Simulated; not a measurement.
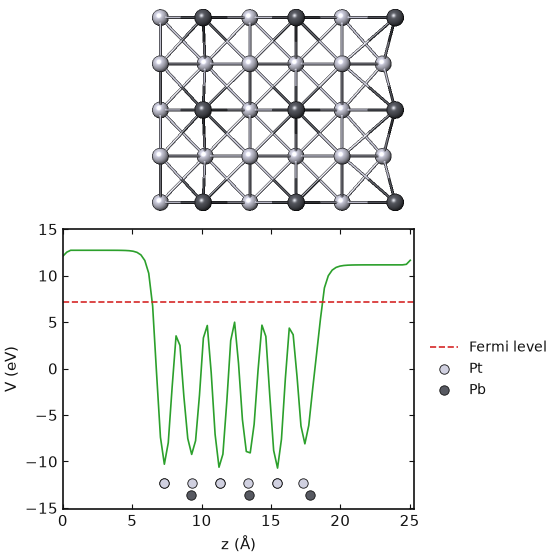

Plane-averaged electrostatic potential energy of an electron across the slab; circles at the bottom mark the heights of the atoms. The structure is drawn too.

System: a (100) slab cut from Pt₃Pb (Pm-3m), ended by PtPb above and Pt below, 12 atoms in the cell.

```cif
data_structure
_symmetry_space_group_name_H-M 'P 1'
_symmetry_Int_Tables_number 1
_cell_length_a 4.1296
_cell_length_b 4.1296
_cell_length_c 25.3240
_cell_angle_alpha 90.000
_cell_angle_beta 90.000
_cell_angle_gamma 90.000
_cell_volume 431.86
loop_
_atom_site_label
_atom_site_type_symbol
_atom_site_fract_x
_atom_site_fract_y
_atom_site_fract_z
_atom_site_occupancy
Pt1 Pt 0.00000 0.50000 0.30019 1
Pt2 Pt 0.50000 0.00000 0.30019 1
Pt3 Pt 0.50000 0.50000 0.37909 1
Pb1 Pb 0.00000 0.00000 0.37553 1
Pt4 Pt 0.00000 0.50000 0.45804 1
Pt5 Pt 0.50000 0.00000 0.45804 1
Pt6 Pt 0.50000 0.50000 0.53929 1
Pb2 Pb 0.00000 0.00000 0.53981 1
Pt7 Pt 0.00000 0.50000 0.62091 1
Pt8 Pt 0.50000 0.00000 0.62091 1
Pt9 Pt 0.50000 0.50000 0.69337 1
Pb3 Pb 0.00000 0.00000 0.71464 1
```

Method: DFT PBE, scalar-relativistic, plane waves, PAW, no spin polarisation, 9×9×1 k mesh.

Q: What is the work function?

A: The work function is 3.99 eV at the right face and 5.56 eV at the left.

Q: Do the two faces differ, and what does that say about the slab's dipole?

A: The vacuum level is 1.57 eV higher at the left than at the right, so the slab carries a dipole along its normal; the ramp in the vacuum, at or near the edge of the plot, is the dipole correction that keeps each side flat.

Q: How thick are slab and vacuum?

A: The outermost atoms are 10.5 Å apart, which leaves 14.8 Å of vacuum in a cell 25.3 Å high.

Spin-orbit coupling is left out, which matters for Pb and Pt.

Cost: the PBE single point behind this (12 atoms in its input) took 94 s of wall time on 4 threads of Intel Xeon Platinum 8259CL (Skylake/Cascade Lake), with a peak memory of 2.5 GiB. Launch command: `dft run input.yaml --threads 4 --pin off --max-ram 10240MiB --backend cpu --events-out ev --progress --plain --runs-dir out`. The host was shared, so the time is rough. The program was a development build.
